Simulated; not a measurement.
# Mg vacancy in MgB₂C₂: how the atoms around it move

A Mg vacancy in MgB₂C₂, a crystal with space group Pnnm: neutral, in a supercell of 59 atoms whose total spin moment was set to 2 μB. The atoms were relaxed with PBEsol.

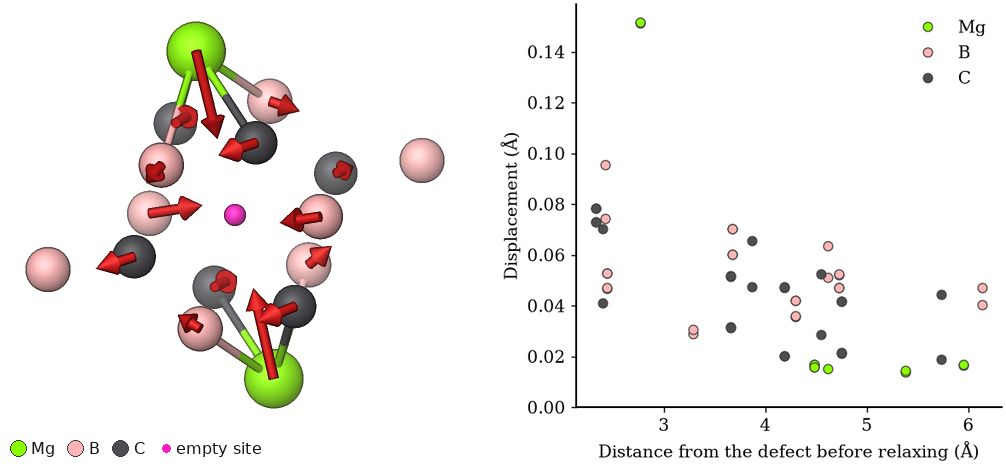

Left: the surroundings of the defect before relaxing, with arrows 10 times as long as the displacements. Right: how far each atom moves.

The nearest neighbours of the empty site are six C and six B. Some of them move toward it and others away: C from 2.33–2.39 Å to 2.35–2.46 Å; B from 2.42–2.44 Å to 2.34–2.43 Å. Most of their motion is sideways. The largest displacement is 0.15 Å; beyond 4.1 Å, half the shortest distance between a defect and its periodic image, no atom moves by more than 0.07 Å.

The run (relaxation of atoms, PBEsol, spin-polarised, Mg11B24C24, 59 atoms, k-mesh 1×1×1, cutoff 420 eV) took 65 s on 4 threads of Arm Neoverse V1, shared host.
